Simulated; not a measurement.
# SrTiO3 (Pm-3m): the volume at zero pressure

Where does the pressure of SrTiO3 (Pm-3m) vanish?

Program: an electronic-structure code. Level of theory: DFT PBE, scalar-relativistic, plane waves, PAW. These are calculated values, not measurements.

**What was measured.**

“Glass-like thermal conductivity in SrTiO3 thermoelectrics induced by A-site vacancies”, 2014, arxiv:1411.0410 reports, for a ceramic of SrTiO3 at 300 K: lattice constant a 3.9052 ± 0.0001 Å.

How close the calculation comes is told below.

### Step 1. The structure to begin with

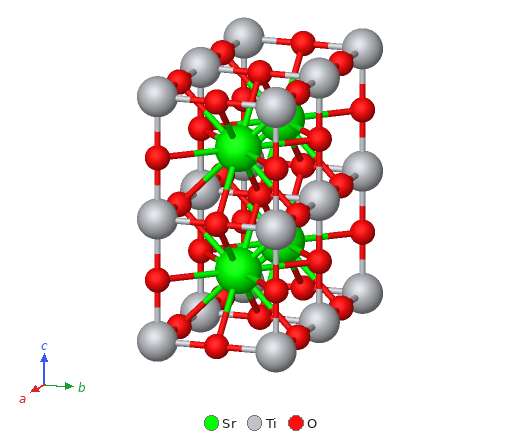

The starting structure, seen slightly off an axis (strontium green, titanium light grey, oxygen red). 2×1×2 cells are drawn. Atoms on the faces are drawn again on the opposite ones.

Coordinates:

```xyz
5
Lattice="3.9053 0.0000 0.0000 0.0000 3.9053 0.0000 0.0000 0.0000 3.9053" Properties=species:S:1:pos:R:3 pbc="T T T"
Sr    1.9526    1.9526    1.9526
Ti    0.0000    0.0000    0.0000
O     1.9526    0.0000    0.0000
O     0.0000    1.9526    0.0000
O     0.0000    0.0000    1.9526
```

### Step 2. First run, at the start cell

Contents of input.yaml:

```yaml
crystal:
  lattice:
    - [3.90528, 0.0, 0.0]
    - [0.0, 3.90528, 0.0]
    - [0.0, 0.0, 3.90528]
  atoms:
    - { symbol: Sr, position: [0.5, 0.5, 0.5] }
    - { symbol: Ti, position: [0.0, 0.0, 0.0] }
    - { symbol: O, position: [0.5, 0.0, 0.0] }
    - { symbol: O, position: [0.0, 0.5, 0.0] }
    - { symbol: O, position: [0.0, 0.0, 0.5] }
basis:
  ecutwfc: 420
  ecutrho_ratio: 4
kpoints:
  mp_grid: { grid: [6, 6, 6] }
hamiltonian:
  xc: pbe
scf:
  occupations: { method: gaussian, width: 0.05 }
output:
  forces: true
  stress: true
  eigenvalues: true
```

Run with:

```
dft run input.yaml --threads 1 --pin off --max-ram 2560MiB --backend cpu --events-out ev --progress --plain --runs-dir out
```

Output, shortened:

```text
Warning: RAYON_NUM_THREADS=1 ignored (pool sized by the plan → 1); use --threads N
[...]
Pseudopotentials: kind: paw
Pseudopotential: Sr, paw, valence charge 10, recommended cutoff 420 eV (normal), Sr.paw
Pseudopotential: Ti, paw, valence charge 12, recommended cutoff 420 eV (normal), Ti.paw
Pseudopotential: O, paw, valence charge 6, recommended cutoff 420 eV (normal), O.paw
Functional definition: PBE
[...]
Crystal: 5 atoms, lattice volume = 59.560 Å³
Basis set: ecut = 420 eV, 1189 PW (Γ), exchange–correlation on 54×54×54 points (8 copies of the dense FFT grid, shifted against one another)
Bands: 25, of which v1, the nominal top of the filled ones, is band 20 counted from 1 (19 counted from 0)
Symmetry: 48 space group operations
Space group: Pm-3m (ITA 221), of the structure as read, at distance tolerance 3.9e-5 Å
k-points: 20 of 216
[...]
SCF iter   1: F=—  HF=-7754.465208 eV  |F-HF|=—  |Δ(HF+E_count)|=         —  Δρ=2.01e-3  dr2=1.35e-3  ethr=1.77e-3  ⟨swp⟩=7.4  Hψ=2605  notcnv=0
[...]
SCF iter   6: F=-7754.468179 eV  HF=-7754.468179 eV  |F-HF|=1.40e-8  |Δ(HF+E_count)|=   5.92e-8  Δρ=4.06e-6  dr2=2.04e-8  ethr=2.50e-10  ⟨swp⟩=9.0  Hψ=2447  notcnv=0
[...]
SCF converged after 6 iterations
Free energy (F): -7754.468179 eV
[...]
E sigma→0 (E₀):  -7754.468179 eV
Fermi energy:    10.934152 eV
[...]
--- Forces (eV/Å), atoms counted from 1 ---
  atom   1  Sr    -0.00000000     0.00000000    -0.00000000
  atom   2  Ti    -0.00000000    -0.00000000    -0.00000000
  atom   3  O      0.00000000    -0.00000000     0.00000000
  atom   4  O      0.00000000     0.00000000     0.00000000
  atom   5  O      0.00000000     0.00000000     0.00000000
[...]
--- Stress (GPa, compression-positive) ---
        4.285144       0.000000       0.000000
       -0.000000       4.285144       0.000000
       -0.000000       0.000000       4.285144
  P = ⅓ Tr σ = 4.2851 GPa (42.851 kbar)
--- Band table (eV; the first three rows and the last of 20) ---
  k-point 0: bands = ["-46.4029", "-22.7227", "-22.6651", "-22.6651", "-22.6651", "-7.4255", "-6.4430", "-6.4430", "-4.7185", "-4.7185", "-4.7185", "7.1798", "7.1798", "7.1798", "8.8189", "8.8189", "8.8189", "9.6459", "9.6459", "9.6459", "11.8769", "11.8769", "11.8769", "14.3363", "14.3363"]
[...]
```

Run time: 0.62 s. Hardware: 1 thread of AMD EPYC 9R45 (Zen 5), shared host; peak memory 0.39 GiB.

In short: volume 11.912 Å³/atom, pressure 4.29 GPa, mesh gap 1.89 eV.

### Step 3. Next volume, run 2

Changes to input.yaml since step 2:

```diff
@@ -2,5 +2,5 @@
   lattice:
-    - [3.90528, 0.0, 0.0]
-    - [0.0, 3.90528, 0.0]
-    - [0.0, 0.0, 3.90528]
+    - [3.9421195835, 0.0, 0.0]
+    - [0.0, 3.9421195835, 0.0]
+    - [0.0, 0.0, 3.9421195835]
   atoms:
```

Run with:

```
dft run input.yaml --threads 1 --pin off --max-ram 2560MiB --backend cpu --events-out ev --progress --plain --runs-dir out
```

Output:

```text
Warning: RAYON_NUM_THREADS=1 ignored (pool sized by the plan → 1); use --threads N
Engine: dft, x86_64-unknown-linux-gnu
[... 5 set-up lines as earlier in the session ...]
  parameter kappa = 0.804
  parameter beta = 0.06672455060314922
  exchange = pbe_x(kappa = kappa, mu = beta*pi^2/3)
  correlation = pbe_c(beta = beta)
Crystal: 5 atoms, lattice volume = 61.262 Å³
Basis set: ecut = 420 eV, 1213 PW (Γ), exchange–correlation on 54×54×54 points (8 copies of the dense FFT grid, shifted against one another)
Bands: 25, of which v1, the nominal top of the filled ones, is band 20 counted from 1 (19 counted from 0)
[... 2 set-up lines as earlier in the session ...]
k-points: 20 of 216
Non-local potential: Sr, projectors of the file, l = 0: 3, l = 1: 2, l = 2: 2
Non-local potential: Ti, projectors of the file, l = 0: 3, l = 1: 2, l = 2: 3, l = 3: 1
Non-local potential: O, projectors of the file, l = 0: 2, l = 1: 2, l = 2: 1
PAW form: soft (Blöchl's): semilocal exchange-correlation on the pseudo side does not see the compensation charge
PAW one-centre angular grid: Sr, 110 points (default); XC on 64 Gauss nodes
PAW one-centre angular grid: Ti, 590 points (default); XC on 64 Gauss nodes
PAW one-centre angular grid: O, 110 points (default); XC on 64 Gauss nodes
Initial density: superposition of atomic densities (neutral atoms: chi_scale 0, normalization atom), corrected by the library's trained network
Initial wavefunctions: pseudopotential atomic-orbital guess
Functional: x = pbe(κ = 0.804, μ = 0.2195149727645171), c = pbe(β = 0.06672455060314922)
SCF iter   1: F=—  HF=-7754.483253 eV  |F-HF|=—  |Δ(HF+E_count)|=         —  Δρ=1.96e-3  dr2=1.43e-3  ethr=1.77e-3  ⟨swp⟩=7.2  Hψ=2588  notcnv=0
preconditioner: auto → Resta (q_TF=auto, 2.541 Å⁻¹)  ε∞=5.7  [insulator: Δε(μ)=1.813 eV  Ē_g=12.048 eV  σ=0.050 eV  W_gap=1.00  n_scr=18 (ndim 8)  ℏωp=26.0 eV  f_vac=0.001  D(μ)=0.00/eV (n_scr^D=0)  ε∞_Penn≈5.7]
SCF iter   2: F=—  HF=-7754.485609 eV  |F-HF|=—  |Δ(HF+E_count)|=   2.36e-3  Δρ=9.06e-4  dr2=2.34e-4  ethr=3.58e-6  ⟨swp⟩=3.2  Hψ=1070  notcnv=0
SCF iter   3: F=—  HF=-7754.485734 eV  |F-HF|=—  |Δ(HF+E_count)|=   1.26e-4  Δρ=1.91e-4  dr2=1.83e-5  ethr=5.84e-7  ⟨swp⟩=2.5  Hψ=675  notcnv=0  defer=1
SCF iter   4: F=—  HF=-7754.486426 eV  |F-HF|=—  |Δ(HF+E_count)|=   6.92e-4  Δρ=4.03e-5  dr2=1.24e-6  ethr=4.58e-8  ⟨swp⟩=2.0  Hψ=859  notcnv=0  defer=2
SCF iter   5: F=—  HF=-7754.486426 eV  |F-HF|=—  |Δ(HF+E_count)|=   7.52e-8  Δρ=1.62e-5  dr2=3.25e-7  ethr=3.10e-9  ⟨swp⟩=2.0  Hψ=640  notcnv=0  defer=2
SCF iter   6: F=-7754.486426 eV  HF=-7754.486426 eV  |F-HF|=1.96e-8  |Δ(HF+E_count)|=   5.54e-8  Δρ=4.90e-6  dr2=2.82e-8  ethr=2.50e-10  ⟨swp⟩=8.9  Hψ=2430  notcnv=0
SCF 1 converged in 6 iterations: F = -7754.486426 eV  dr2 = 2.82e-8
SCF converged after 6 iterations
Free energy (F): -7754.486426 eV
Harris-Foulkes:  -7754.486426 eV  (|F-HF|=1.96e-8)
Internal energy: -7754.486426 eV  (E = F + TS)
E sigma→0 (E₀):  -7754.486426 eV
Fermi energy:    10.516049 eV
--- Per-component energies (eV) ---
  E_band       = -220.672896
  E_kinetic    = 1045.255233
  E_local      = -2420.085180  (includes V_loc(G=0)·N_el)
  E_nonlocal   = 347.803108
  E_hartree    = 845.746916
  E_xc         = -495.819729
  E_vxc        = -571.357733  (∫ρ·V_xc dr)
  E_paw        = -4213.316961  (= ΣΔE_a)
  E_vpaw       = -313.786508  (= ΣTr[D̂ρ^β])
  E_aug_tail   = 0.007496  (compensation charges beyond the density's cutoff)
  E_ewald      = -2864.077309
  E_smearing   = -0.000000  (= −TS)
  E_closure    = -0.000000  (closes the sum)
  Σ components = -7754.486426   (vs F -7754.486426, Δ=0.00e0)
--- Forces (eV/Å), atoms counted from 1 ---
  atom   1  Sr    -0.00000000     0.00000000    -0.00000000
  atom   2  Ti     0.00000000     0.00000000    -0.00000000
  atom   3  O      0.00000000    -0.00000000     0.00000000
  atom   4  O      0.00000000     0.00000000     0.00000000
  atom   5  O      0.00000000     0.00000000     0.00000000
  max |Σ_I F_I| component: 1.97e-29 eV/Å
--- Stress (GPa, compression-positive) ---
       -0.725181      -0.000000       0.000000
       -0.000000      -0.725181       0.000000
        0.000000       0.000000      -0.725181
  P = ⅓ Tr σ = -0.7252 GPa (-7.252 kbar)
--- Band table (eV; the first three rows and the last of 20) ---
  k-point 0: bands = ["-46.9127", "-23.2029", "-23.1547", "-23.1547", "-23.1547", "-7.7152", "-6.7562", "-6.7562", "-5.1890", "-5.1890", "-5.1890", "6.8115", "6.8115", "6.8115", "8.4751", "8.4751", "8.4751", "9.2391", "9.2391", "9.2391", "11.4321", "11.4321", "11.4321", "13.7461", "13.7461"]
  k-point 1: bands = ["-46.9124", "-23.2364", "-23.1541", "-23.1541", "-23.1315", "-7.7296", "-6.7560", "-6.7473", "-5.1785", "-5.1785", "-5.0256", "6.4733", "6.8006", "6.8006", "8.1501", "8.1501", "8.2598", "8.5077", "9.0956", "9.0956", "11.4690", "11.9769", "11.9769", "13.7493", "14.4638"]
  k-point 2: bands = ["-46.9119", "-23.2816", "-23.1528", "-23.1528", "-23.1064", "-7.8386", "-6.7293", "-6.6004", "-5.1572", "-5.1572", "-4.7580", "5.7559", "6.7986", "6.7986", "7.5366", "7.5899", "7.5899", "7.8821", "8.9366", "8.9366", "11.5454", "12.8608", "12.8608", "13.7539", "15.4604"]
  k-point 19: bands = ["-46.9094", "-23.2108", "-23.2108", "-23.2108", "-23.1498", "-6.4408", "-6.4408", "-6.4408", "-5.4268", "-5.4268", "-5.4268", "5.0374", "5.5419", "5.5419", "5.9587", "5.9587", "5.9587", "9.6000", "9.6000", "9.6000", "13.9095", "13.9095", "13.9095", "16.4662", "16.4662"]
```

It took 0.63 s on 1 thread of AMD EPYC 9R45 (Zen 5), shared host; peak memory 0.38 GiB.

In short: volume 12.252 Å³/atom, pressure -0.73 GPa, gap on the mesh 1.83 eV.

### Step 4. Volume adjusted, run 3

Changes to input.yaml since step 3:

```diff
@@ -2,5 +2,5 @@
   lattice:
-    - [3.9421195835, 0.0, 0.0]
-    - [0.0, 3.9421195835, 0.0]
-    - [0.0, 0.0, 3.9421195835]
+    - [3.9364673198, 0.0, 0.0]
+    - [0.0, 3.9364673198, 0.0]
+    - [0.0, 0.0, 3.9364673198]
   atoms:
```

Run with:

```
dft run input.yaml --threads 1 --pin off --max-ram 2560MiB --backend cpu --events-out ev --progress --plain --runs-dir out
```

Output, shortened:

```text
Warning: RAYON_NUM_THREADS=1 ignored (pool sized by the plan → 1); use --threads N
[...]
[... 5 set-up lines as earlier in the session ...]
[...]
Crystal: 5 atoms, lattice volume = 60.999 Å³
Basis set: ecut = 420 eV, 1213 PW (Γ), exchange–correlation on 54×54×54 points (8 copies of the dense FFT grid, shifted against one another)
Bands: 25, of which v1, the nominal top of the filled ones, is band 20 counted from 1 (19 counted from 0)
[... 2 set-up lines as earlier in the session ...]
k-points: 20 of 216
[...]
SCF iter   1: F=—  HF=-7754.483811 eV  |F-HF|=—  |Δ(HF+E_count)|=         —  Δρ=1.97e-3  dr2=1.41e-3  ethr=1.77e-3  ⟨swp⟩=7.2  Hψ=2581  notcnv=0
[...]
SCF iter   6: F=-7754.487042 eV  HF=-7754.487042 eV  |F-HF|=1.78e-8  |Δ(HF+E_count)|=   5.42e-8  Δρ=4.66e-6  dr2=2.59e-8  ethr=2.50e-10  ⟨swp⟩=8.8  Hψ=2444  notcnv=0
[...]
SCF converged after 6 iterations
Free energy (F): -7754.487042 eV
[...]
E sigma→0 (E₀):  -7754.487042 eV
Fermi energy:    10.579191 eV
[...]
--- Forces (eV/Å), atoms counted from 1 ---
  atom   1  Sr    -0.00000000     0.00000000     0.00000000
  atom   2  Ti    -0.00000000     0.00000000     0.00000000
  atom   3  O      0.00000000    -0.00000000     0.00000000
  atom   4  O      0.00000000    -0.00000000     0.00000000
  atom   5  O      0.00000000     0.00000000    -0.00000000
[...]
--- Stress (GPa, compression-positive) ---
        0.001205       0.000000       0.000000
       -0.000000       0.001205       0.000000
        0.000000       0.000000       0.001205
  P = ⅓ Tr σ = 0.0012 GPa (0.012 kbar)
--- Band table (eV; the first three rows and the last of 20) ---
[... band rows left out ...]
[...]
```

It took 0.62 s on 1 thread of AMD EPYC 9R45 (Zen 5), shared host; peak memory 0.39 GiB.

In short: volume 12.200 Å³/atom, pressure 0.00 GPa, mesh gap 1.84 eV.

### Step 5. The runs together

```
run  functional  volume (Å³/atom)  pressure (GPa)  energy from the first of its functional (meV/atom)  k mesh
  1         PBE            11.912            4.29                                                 0.0   6×6×6
  2         PBE            12.252           -0.73                                                -3.6   6×6×6
  3         PBE            12.200            0.00                                                -3.8   6×6×6
```

### Step 6. Outcome

| quantity | value |
| --- | --- |
| volume | 12.200 Å³/atom |
| pressure | 0.00 GPa |
| conventional cell | a = 3.936 Å, b = 3.936 Å, c = 3.936 Å, α = 90.00°, β = 90.00°, γ = 90.00° |
| gap on the mesh | 1.84 eV |

The volume went from 11.91 to 12.20 Å³/atom (+2.4 %), where 0.00 GPa is left. Against the measured lattice constant a of SrTiO3, 3.9052 Å (300 K; ceramic; “Glass-like thermal conductivity in SrTiO3 thermoelectrics induced by A-site vacancies”, 2014, arxiv:1411.0410), the calculated 3.936 Å is off by +0.8 %. 2 values of this kind are on record (3.9036 to 3.9052 Å); this one was drawn at random, those with a stated uncertainty first. The calculation has no thermal expansion or zero-point motion.

These are semilocal Kohn-Sham gaps, which aren't the measured quantity. Such gaps usually fall short of the measured ones.
